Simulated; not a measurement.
# SrCuB5: from a guess to a relaxed structure, part 3 of 3

The task: take a trial cell of SrCuB5 to zero force and stress.

DFT PBE, scalar-relativistic, plane waves, PAW. Earlier steps stand in the parts before.

### 4 Relaxation on the finer mesh

The end of the coarse run is made exact in the group found at a tolerance of 0.06 Å and reduced to its primitive cell.

Contents of input.yaml:

```yaml
crystal:
  lattice:
    - [3.8762072525, 0.0, 0.0]
    - [0.0, 3.8762072525, 0.0]
    - [0.0, 0.0, 5.7896464179]
  atoms:
    - { symbol: Sr, position: [0.0, 0.0, 0.0] }
    - { symbol: Cu, position: [0.0, 0.0, 0.5] }
    - { symbol: B, position: [0.0, 0.5, 0.3511850941] }
    - { symbol: B, position: [0.0, 0.5, 0.6488149059] }
    - { symbol: B, position: [0.5, 0.0, 0.3511850941] }
    - { symbol: B, position: [0.5, 0.0, 0.6488149059] }
    - { symbol: B, position: [0.5, 0.5, 0.0] }
basis:
  ecutwfc: 420
kpoints:
  mp_grid: { grid: [10, 10, 8] }
hamiltonian:
  xc: pbe
scf:
  occupations: { method: gaussian, width: 0.1 }
output:
  forces: true
  stress: true
  eigenvalues: true
relax:
  adjacent_minimum: "off"
  f_tol: 0.01
  max_steps: 80
  cell: { stress_tol: 0.05 }
```

Run with:

```
$ dft run input.yaml --threads 1 --pin off --max-ram 2048MiB --backend cpu --events-out ev --progress --plain --runs-dir out
```

Output:

```text
Warning: RAYON_NUM_THREADS=1 ignored (pool sized by the plan → 1); use --threads N
Engine: dft, x86_64-unknown-linux-gnu
Pseudopotentials: kind: paw
Pseudopotential: Sr, paw, valence charge 10, recommended cutoff 420 eV (normal), Sr.paw
Pseudopotential: Cu, paw, valence charge 19, recommended cutoff 420 eV (normal), Cu.paw
Pseudopotential: B, paw, valence charge 3, recommended cutoff 420 eV (normal), B.paw
Functional definition: PBE
  parameter kappa = 0.804
  parameter beta = 0.06672455060314922
  exchange = pbe_x(kappa = kappa, mu = beta*pi^2/3)
  correlation = pbe_c(beta = beta)
Crystal: 7 atoms, lattice volume = 86.989 Å³
Basis set: ecut = 420 eV, 1739 PW (Γ), exchange–correlation on 54×54×80 points (8 copies of the dense FFT grid, shifted against one another)
Bands: 29, of which v1, the nominal top of the filled ones, is band 22 counted from 1 (21 counted from 0)
Symmetry: 16 space group operations
Space group: P4/mmm (ITA 123), of the structure as read, at distance tolerance 4.4e-5 Å
k-points: 105 of 800
Non-local potential: Sr, projectors of the file, l = 0: 3, l = 1: 2, l = 2: 2
Non-local potential: Cu, projectors of the file, l = 0: 3, l = 1: 2, l = 2: 3, l = 3: 1
Non-local potential: B, projectors of the file, l = 0: 2, l = 1: 2, l = 2: 1
PAW form: soft (Blöchl's): semilocal exchange-correlation on the pseudo side does not see the compensation charge
PAW one-centre angular grid: Sr, 110 points (default); XC on 64 Gauss nodes
PAW one-centre angular grid: Cu, 590 points (default); XC on 64 Gauss nodes
PAW one-centre angular grid: B, 110 points (default); XC on 64 Gauss nodes
Initial density: superposition of atomic densities (neutral atoms: chi_scale 0, normalization atom), corrected by the library's trained network
Initial wavefunctions: pseudopotential atomic-orbital guess
Functional: x = pbe(κ = 0.804, μ = 0.2195149727645171), c = pbe(β = 0.06672455060314922)
SCF iter   1: F=—  HF=-10939.421229 eV  |F-HF|=—  |Δ(HF+E_count)|=         —  Δρ=7.04e-3  dr2=1.85e-1  ethr=1.77e-3  ⟨swp⟩=7.7  Hψ=15920  notcnv=0  defer=7
preconditioner: auto → Kerker (q_TF=auto, 2.435 Å⁻¹)  [metal: Δε(μ)=0.020 eV  Ē_g=8.874 eV  σ=0.100 eV  W_gap=0.11  n_scr=20 (ndim 8)  ℏωp=23.2 eV  f_vac=0.000  D(μ)=3.57/eV (n_scr^D=36)]
SCF iter   2: F=—  HF=-10939.408204 eV  |F-HF|=—  |Δ(HF+E_count)|=   1.30e-2  Δρ=3.86e-3  dr2=6.65e-2  ethr=4.21e-4  ⟨swp⟩=1.1  Hψ=3893  notcnv=0  defer=13
SCF iter   3: F=—  HF=-10939.399561 eV  |F-HF|=—  |Δ(HF+E_count)|=   8.64e-3  Δρ=1.52e-3  dr2=2.51e-3  ethr=1.51e-4  ⟨swp⟩=2.1  Hψ=3422  notcnv=0  defer=13
SCF iter   4: F=—  HF=-10939.399115 eV  |F-HF|=—  |Δ(HF+E_count)|=   4.46e-4  Δρ=9.96e-4  dr2=6.16e-4  ethr=5.71e-6  ⟨swp⟩=2.1  Hψ=4804  notcnv=0  defer=13
SCF iter   5: F=—  HF=-10939.399024 eV  |F-HF|=—  |Δ(HF+E_count)|=   9.10e-5  Δρ=1.97e-4  dr2=7.31e-5  ethr=1.40e-6  ⟨swp⟩=2.2  Hψ=3831  notcnv=0  defer=13
SCF iter   6: F=—  HF=-10939.399000 eV  |F-HF|=—  |Δ(HF+E_count)|=   2.39e-5  Δρ=8.18e-5  dr2=1.14e-5  ethr=1.66e-7  ⟨swp⟩=2.4  Hψ=4140  notcnv=0  defer=27
SCF iter   7: F=—  HF=-10939.398999 eV  |F-HF|=—  |Δ(HF+E_count)|=   1.10e-6  Δρ=1.57e-5  dr2=2.96e-7  ethr=2.58e-8  ⟨swp⟩=2.0  Hψ=4130  notcnv=0  defer=28
SCF iter   8: F=—  HF=-10939.398999 eV  |F-HF|=—  |Δ(HF+E_count)|=   1.30e-7  Δρ=1.04e-5  dr2=1.19e-7  ethr=2.27e-10  ⟨swp⟩=10.1  Hψ=15035  notcnv=0
SCF iter   9: F=-10939.398999 eV  HF=-10939.398999 eV  |F-HF|=9.19e-10  |Δ(HF+E_count)|=   7.51e-9  Δρ=1.73e-6  dr2=3.64e-9  ethr=2.27e-10  ⟨swp⟩=4.2  Hψ=9469  notcnv=0
SCF 1 converged in 9 iterations: F = -10939.398999 eV  dr2 = 3.64e-9
relax step   1: F+E_penalty+E_count = -10939.39899875 eV  Δ(F+E_penalty+E_count) = +0.000e0 eV  max|allowed force component| = 4.256e-2 eV/Å  Δτ_max = 0.0000 Å  P = +0.471 GPa  Ω = 86.989 Å³  (9 SCF iters, dr2 threshold 1.00e-7 eV, accepted)
Crystal: 7 atoms, lattice volume = 87.981 Å³
Basis set: ecut = 420 eV, 1771 PW (Γ), exchange–correlation on 54×54×80 points (8 copies of the dense FFT grid, shifted against one another)
Initial density: handed on by an earlier stage of this run
Initial wavefunctions: those handed on with the density
iter 1 solved again at ethr=5.10e-5 eV; its pass at ethr=3.10e-3 eV (dr2=2.25e-2 eV) is discarded
SCF iter   1: F=—  HF=-10939.404169 eV  |F-HF|=—  |Δ(HF+E_count)|=         —  Δρ=4.40e-3  dr2=2.25e-2  ethr=5.10e-5  ⟨swp⟩=1.1  Hψ=16475  notcnv=0
preconditioner: auto → Kerker (q_TF=auto, 2.431 Å⁻¹)  [metal: Δε(μ)=0.004 eV  Ē_g=8.845 eV  σ=0.100 eV  W_gap=0.02  n_scr=20 (ndim 8)  ℏωp=23.1 eV  f_vac=0.000  D(μ)=3.45/eV (n_scr^D=28)]
SCF iter   2: F=—  HF=-10939.401974 eV  |F-HF|=—  |Δ(HF+E_count)|=   2.19e-3  Δρ=1.06e-3  dr2=3.50e-3  ethr=5.10e-5  ⟨swp⟩=1.3  Hψ=3076  notcnv=0
SCF iter   3: F=—  HF=-10939.401327 eV  |F-HF|=—  |Δ(HF+E_count)|=   6.47e-4  Δρ=8.01e-4  dr2=1.75e-3  ethr=7.96e-6  ⟨swp⟩=2.2  Hψ=5209  notcnv=0
SCF iter   4: F=—  HF=-10939.401038 eV  |F-HF|=—  |Δ(HF+E_count)|=   2.90e-4  Δρ=3.38e-4  dr2=1.07e-4  ethr=3.97e-6  ⟨swp⟩=2.2  Hψ=3801  notcnv=0
SCF iter   5: F=—  HF=-10939.400998 eV  |F-HF|=—  |Δ(HF+E_count)|=   3.94e-5  Δρ=5.14e-5  dr2=4.42e-6  ethr=2.44e-7  ⟨swp⟩=2.3  Hψ=4113  notcnv=0
SCF iter   6: F=-10939.401000 eV  HF=-10939.401000 eV  |F-HF|=5.86e-8  |Δ(HF+E_count)|=   1.54e-6  Δρ=2.34e-5  dr2=5.94e-7  ethr=1.59e-9  ⟨swp⟩=7.3  Hψ=15550  notcnv=0
SCF 2 converged in 6 iterations: F = -10939.401000 eV  dr2 = 5.94e-7
relax step   2: F+E_penalty+E_count = -10939.40099987 eV  Δ(F+E_penalty+E_count) = -2.001e-3 eV  max|allowed force component| = 1.603e-2 eV/Å  Δτ_max = 0.0096 Å  P = -0.271 GPa  Ω = 87.981 Å³  energy of the carried Pulay correction = -8.472e-4 eV  (6 SCF iters, dr2 threshold 7.00e-7 eV, accepted)
Crystal: 7 atoms, lattice volume = 87.642 Å³
iter 1 solved again at ethr=7.50e-6 eV; its pass at ethr=3.10e-3 eV (dr2=3.30e-3 eV) is discarded
SCF iter   1: F=—  HF=-10939.402247 eV  |F-HF|=—  |Δ(HF+E_count)|=         —  Δρ=1.70e-3  dr2=3.29e-3  ethr=7.50e-6  ⟨swp⟩=2.1  Hψ=14054  notcnv=0
preconditioner: auto → Kerker (q_TF=auto, 2.432 Å⁻¹)  [metal: Δε(μ)=0.007 eV  Ē_g=8.845 eV  σ=0.100 eV  W_gap=0.04  n_scr=20 (ndim 8)  ℏωp=23.1 eV  f_vac=0.000  D(μ)=3.59/eV (n_scr^D=36)]
SCF iter   2: F=—  HF=-10939.401946 eV  |F-HF|=—  |Δ(HF+E_count)|=   3.01e-4  Δρ=3.40e-4  dr2=4.46e-4  ethr=7.49e-6  ⟨swp⟩=1.3  Hψ=3075  notcnv=0
SCF iter   3: F=—  HF=-10939.401870 eV  |F-HF|=—  |Δ(HF+E_count)|=   7.67e-5  Δρ=2.72e-4  dr2=2.16e-4  ethr=1.01e-6  ⟨swp⟩=2.0  Hψ=4222  notcnv=0
SCF iter   4: F=—  HF=-10939.401813 eV  |F-HF|=—  |Δ(HF+E_count)|=   5.69e-5  Δρ=1.13e-4  dr2=1.27e-5  ethr=4.90e-7  ⟨swp⟩=2.2  Hψ=3861  notcnv=0
SCF iter   5: F=—  HF=-10939.401810 eV  |F-HF|=—  |Δ(HF+E_count)|=   2.21e-6  Δρ=2.10e-5  dr2=4.92e-7  ethr=2.89e-8  ⟨swp⟩=2.2  Hψ=4323  notcnv=0
SCF iter   6: F=-10939.401811 eV  HF=-10939.401811 eV  |F-HF|=4.12e-8  |Δ(HF+E_count)|=   2.03e-7  Δρ=8.10e-6  dr2=6.36e-8  ethr=8.31e-10  ⟨swp⟩=6.6  Hψ=13746  notcnv=0
SCF 3 converged in 6 iterations: F = -10939.401811 eV  dr2 = 6.36e-8
relax step   3: F+E_penalty+E_count = -10939.40181053 eV  Δ(F+E_penalty+E_count) = -8.107e-4 eV  max|allowed force component| = 2.064e-2 eV/Å  Δτ_max = 0.0029 Å  P = -0.028 GPa  Ω = 87.642 Å³  energy of the carried Pulay correction = -5.585e-4 eV  (6 SCF iters, dr2 threshold 3.66e-7 eV, accepted)
[... 10 lines left out ...]
relax step   4: F+E_penalty+E_count = -10939.40184764 eV  Δ(F+E_penalty+E_count) = -3.712e-5 eV  max|allowed force component| = 2.735e-2 eV/Å  Δτ_max = 0.0031 Å  P = -0.174 GPa  Ω = 87.585 Å³  energy of the carried Pulay correction = -5.097e-4 eV  (6 SCF iters, dr2 threshold 2.66e-8 eV, rejected (line search))
[... 12 lines left out ...]
relax step   5: F+E_penalty+E_count = -10939.40196746 eV  Δ(F+E_penalty+E_count) = -1.569e-4 eV  max|allowed force component| = 2.522e-3 eV/Å  Δτ_max = 0.0014 Å  P = -0.043 GPa  Ω = 87.568 Å³  energy of the carried Pulay correction = -4.950e-4 eV  (8 SCF iters, accepted)
[... 10 lines left out ...]
relax step   6: F+E_penalty+E_count = -10939.40203573 eV  Δ(F+E_penalty+E_count) = -6.826e-5 eV  max|allowed force component| = 8.844e-4 eV/Å  Δτ_max = 0.0005 Å  P = -0.008 GPa  Ω = 87.504 Å³  energy of the carried Pulay correction = -4.411e-4 eV  (6 SCF iters, dr2 threshold 9.71e-9 eV, accepted)
Initial wavefunctions: pseudopotential atomic-orbital guess (no wavefunctions were taken with the density)
iter 1 solved again at ethr=6.13e-7 eV; its pass at ethr=3.10e-3 eV (dr2=2.70e-4 eV) is discarded
SCF iter   1: F=—  HF=-10939.402556 eV  |F-HF|=—  |Δ(HF+E_count)|=         —  Δρ=1.33e-4  dr2=3.72e-7  ethr=6.13e-7  ⟨swp⟩=3.5  Hψ=24022  notcnv=0
eigensolver tolerance schedule: the retry pair's looser diagonalisation over-reported the residual by 723.11 of it (diagonalisation noise at 0.17 of the residual, at the tolerance the schedule requests for it); recorded, not acted on — ethr = c·dr2/N_el stays at c = 1.0e-1
preconditioner: auto → Kerker (q_TF=auto, 2.433 Å⁻¹)  [metal: Δε(μ)=0.014 eV  Ē_g=8.854 eV  σ=0.100 eV  W_gap=0.08  n_scr=20 (ndim 8)  ℏωp=23.1 eV  f_vac=0.000  D(μ)=3.54/eV (n_scr^D=36)]
SCF iter   2: F=—  HF=-10939.402601 eV  |F-HF|=—  |Δ(HF+E_count)|=   4.46e-5  Δρ=6.78e-5  dr2=9.74e-8  ethr=8.46e-10  ⟨swp⟩=2.8  Hψ=5673  notcnv=0
SCF iter   3: F=—  HF=-10939.402623 eV  |F-HF|=—  |Δ(HF+E_count)|=   2.22e-5  Δρ=1.21e-6  dr2=8.83e-10  ethr=2.21e-10  ⟨swp⟩=2.5  Hψ=4256  notcnv=0
SCF iter   4: F=—  HF=-10939.402623 eV  |F-HF|=—  |Δ(HF+E_count)|=  2.58e-10  Δρ=5.32e-7  dr2=2.51e-10  ethr=2.01e-12  ⟨swp⟩=2.3  Hψ=4947  notcnv=0
SCF iter   5: F=—  HF=-10939.402623 eV  |F-HF|=—  |Δ(HF+E_count)|=  2.40e-10  Δρ=4.82e-7  dr2=1.68e-10  ethr=1.00e-12  ⟨swp⟩=2.5  Hψ=4868  notcnv=0
SCF iter   6: F=-10939.402623 eV  HF=-10939.402623 eV  |F-HF|=5.46e-12  |Δ(HF+E_count)|=    0.00e0  Δρ=1.01e-7  dr2=1.07e-11  ethr=1.00e-12  ⟨swp⟩=4.0  Hψ=11570  notcnv=0
SCF 7 converged in 6 iterations: F = -10939.402623 eV  dr2 = 1.07e-11
relax step   7: F+E_penalty+E_count = -10939.40262291 eV  Δ(F+E_penalty+E_count) = -5.872e-4 eV  max|allowed force component| = 1.093e-3 eV/Å  Δτ_max = 0.0000 Å  P = -0.001 GPa  Ω = 87.504 Å³  stress off target by 3.09e-2 GPa  SCF on the basis re-selected at this cell (its energy is not comparable with the rows above)  (6 SCF iters)
basis re-selected at this cell: Δ(F+E_penalty+E_count) = -5.872e-4 eV, ΔP = +0.007 GPa vs the last step (what re-selecting the basis moved, of the pressure what is left beyond the Pulay correction that the steps carried, after the strain that the cell walked since its last selection, with what the two solves' SCF thresholds leave and, on support functions, any second-order correction that the steps lacked; it is no measure of the basis error at this ecutwfc). This SCF's stress stands 3.09e-2 GPa from its target on what of the cell is left free (relax.cell.stress_tol is 5.00e-2 GPa) and its largest allowed force component is 1.09e-3 eV/Å (relax.f_tol is 1.00e-2 eV/Å): within both
SCF converged after 6 iterations
Free energy (F): -10939.402623 eV
Harris-Foulkes:  -10939.402623 eV  (|F-HF|=5.46e-12)
Internal energy: -10939.384900 eV  (E = F + TS)
E sigma→0 (E₀):  -10939.393761 eV
Entropy (-TS):   -0.017723 eV (-2.532 meV/atom)
Fermi energy:    8.769430 eV
--- Per-component energies (eV) ---
  E_band       = -556.357956
  E_kinetic    = 754.906094
  E_local      = -7016.981708  (includes V_loc(G=0)·N_el)
  E_nonlocal   = 647.188182
  E_hartree    = 3000.625317
  E_xc         = -415.756540
  E_vxc        = -458.360933  (∫ρ·V_xc dr)
  E_paw        = -4738.415503  (= ΣΔE_a)
  E_vpaw       = -484.360647  (= ΣTr[D̂ρ^β])
  E_aug_tail   = 0.000270  (compensation charges beyond the density's cutoff)
  E_ewald      = -3170.951011
  E_smearing   = -0.017723  (= −TS)
  E_closure    = -0.000000  (closes the sum)
  Σ components = -10939.402623   (vs F -10939.402623, Δ=0.00e0)
--- Forces (eV/Å), atoms counted from 1 ---
  atom   1  Sr     0.00000000     0.00000000     0.00000000
  atom   2  Cu     0.00000000     0.00000000     0.00000000
  atom   3  B      0.00000000     0.00000000     0.00109310
  atom   4  B      0.00000000     0.00000000    -0.00109310
  atom   5  B      0.00000000     0.00000000     0.00109310
  atom   6  B      0.00000000     0.00000000    -0.00109310
  atom   7  B      0.00000000     0.00000000     0.00000000
  max |Σ_I F_I| component: 6.94e-18 eV/Å
--- Stress (GPa, compression-positive) ---
       -0.016627       0.000000       0.000000
        0.000000      -0.016627       0.000000
        0.000000       0.000000       0.030885
  P = ⅓ Tr σ = -0.0008 GPa (-0.008 kbar)
--- Band table (eV; the first three rows and the last of 105) ---
  k-point 0: bands = ["-105.6696", "-63.0463", "-63.0463", "-62.9388", "-24.0081", "-6.5868", "-6.1451", "-6.1451", "-2.9964", "0.7729", "2.1945", "3.1936", "3.6613", "3.6613", "4.2854", "4.2994", "5.4390", "5.4390", "6.9040", "8.4668", "8.6748", "9.3710", "10.3350", "10.3350", "10.4072", "10.4072", "11.2662", "12.1741", "12.1741"]
  k-point 1: bands = ["-105.6696", "-63.0462", "-63.0462", "-62.9388", "-24.0080", "-6.6048", "-6.1450", "-6.1450", "-2.9376", "0.7744", "1.8781", "3.5338", "3.6708", "3.6708", "4.2995", "4.3395", "5.4116", "5.4116", "6.9140", "8.0923", "8.9835", "9.1122", "10.0194", "10.0194", "10.8606", "10.8606", "11.4844", "12.1193", "12.1193"]
  k-point 2: bands = ["-105.6696", "-63.0462", "-63.0462", "-62.9388", "-24.0078", "-6.6467", "-6.1447", "-6.1447", "-2.7900", "0.7781", "1.3910", "3.6945", "3.6945", "3.9998", "4.2997", "4.5948", "5.3453", "5.3453", "6.9455", "7.7209", "8.1897", "9.6454", "9.8125", "9.8125", "11.3726", "11.3726", "11.8492", "12.0757", "12.0757"]
  k-point 104: bands = ["-105.6696", "-63.0464", "-63.0464", "-62.9389", "-23.9577", "-6.5472", "-6.5472", "-6.4588", "0.0727", "0.0727", "2.4587", "2.7518", "3.0341", "3.3190", "3.3190", "3.4334", "4.5446", "6.1571", "6.4078", "6.7242", "6.7242", "7.6273", "7.6273", "10.5895", "11.4414", "11.5586", "11.5586", "13.4234", "13.9818"]
--- Relaxed structure (6 steps of the walk, 5 accepted, 1 SCFs on fresh bases) ---
  F+E_penalty+E_count = -10939.40262291 eV   max|allowed force component| = 1.093e-3 eV/Å   (the final SCF, on the basis selected at the relaxed cell)
  cell:  # Å, volume = 87.5044 Å³
    - [3.869500518395697, -1.0530253324571869e-35, 0.0]
    - [-1.0530253324571869e-35, 3.869500518395697, 0.0]
    - [0.0, 0.0, 5.844132067547174]
  atoms:
    - { symbol: Sr, position: [-1.5526855723022545e-36, 1.1437192831690712e-36, -2.2739406078000377e-20] }
    - { symbol: Cu, position: [-2.3290283584533815e-36, 7.624795221127145e-38, 0.49999999999999994] }
    - { symbol: B, position: [9.316113433813527e-36, 0.5, 0.35202756806094143] }
    - { symbol: B, position: [9.316113433813527e-36, 0.5, 0.6479724319390584] }
    - { symbol: B, position: [0.5, 1.0951978590346256e-36, 0.35202756806094143] }
    - { symbol: B, position: [0.5, 1.968583493454644e-36, 0.6479724319390584] }
    - { symbol: B, position: [0.5, 0.5, -2.2739406078000377e-20] }
```

Wall time 30 s (1 thread of AMD EPYC 9R45 (Zen 5), shared host); peak memory 0.57 GiB.

The steps of the relaxation:

| step | energy from step 1 (eV/cell) | largest force component (eV/Å) | pressure (GPa) | volume (Å³) |
| --- | --- | --- | --- | --- |
| 1 | 0.0000 | 0.0426 | 0.47 | 86.99 |
| 2 | -0.0020 | 0.0160 | -0.27 | 87.98 |
| 3 | -0.0028 | 0.0206 | -0.03 | 87.64 |
| 4 | -0.0028 | 0.0274 | -0.17 | 87.58 |
| 5 | -0.0030 | 0.0025 | -0.04 | 87.57 |
| 6 | -0.0030 | 0.0009 | -0.01 | 87.50 |
| 7 | -0.0036 | 0.0011 | 0.00 | 87.50 |

Step 1 is the start. Step 7 repeats the geometry before it on a plane-wave basis chosen anew for that cell, so its energy need not be comparable with the rows above. Step 4 was tried and not accepted.

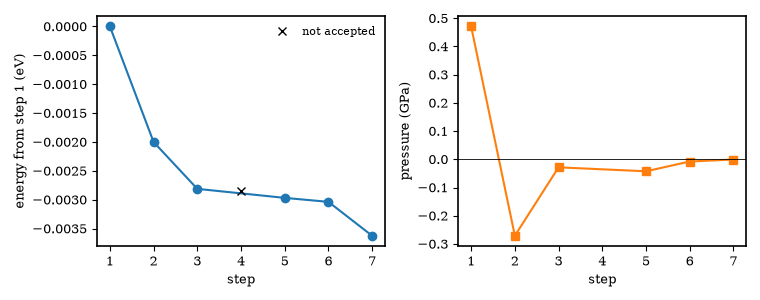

Energy and pressure along the relaxation.

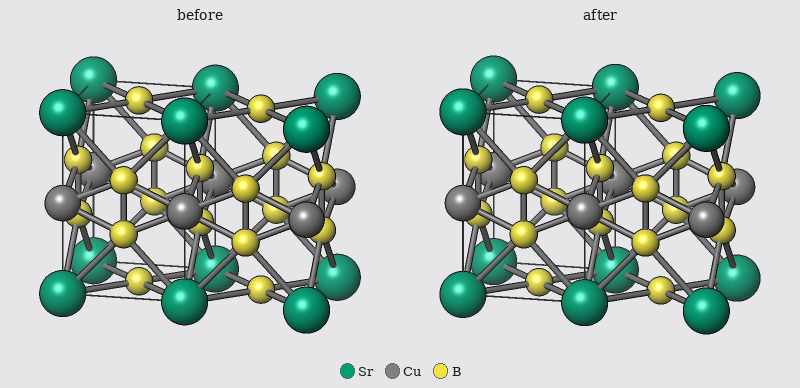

Before and after, at one scale. The change is too small to see at this scale.

|  | before | after | change |
| --- | --- | --- | --- |
| a (Å) | 3.876 | 3.870 | -0.2 % |
| b (Å) | 3.876 | 3.870 | -0.2 % |
| c (Å) | 5.790 | 5.844 | +0.9 % |
| volume (Å³/atom) | 12.43 | 12.50 | +0.6 % |
| shortest distance (Å) | 1.723 | 1.730 | +0.4 % |
| space group (0.01 Å) | P4/mmm | P4/mmm | same |

The run keeps the 16 symmetry operations of the start, so it could not have lowered the symmetry.

### 5 Outcome

What follows sums up all 3 parts. Changes of volume or cell count from the first structure of part 1.

| quantity | value |
| --- | --- |
| symmetry at the end (tolerance 0.05 Å) | space group P4/mmm (No. 123) |
| conventional cell | a = 3.870 Å, b = 3.870 Å, c = 5.844 Å, α = 90.00°, β = 90.00°, γ = 90.00° |
| volume | 12.50 Å³/atom |
| energy over the elements | +1.37 eV/atom |
| gap on the mesh | none (metal) |

The space group P4/mmm (No. 123) is kept, and the volume per atom grows by 13.7 % from the first guess. The formation energy is positive, so the separate elements lie lower. No finished test with a distortion of lower symmetry is shown, so the end may be a saddle point.
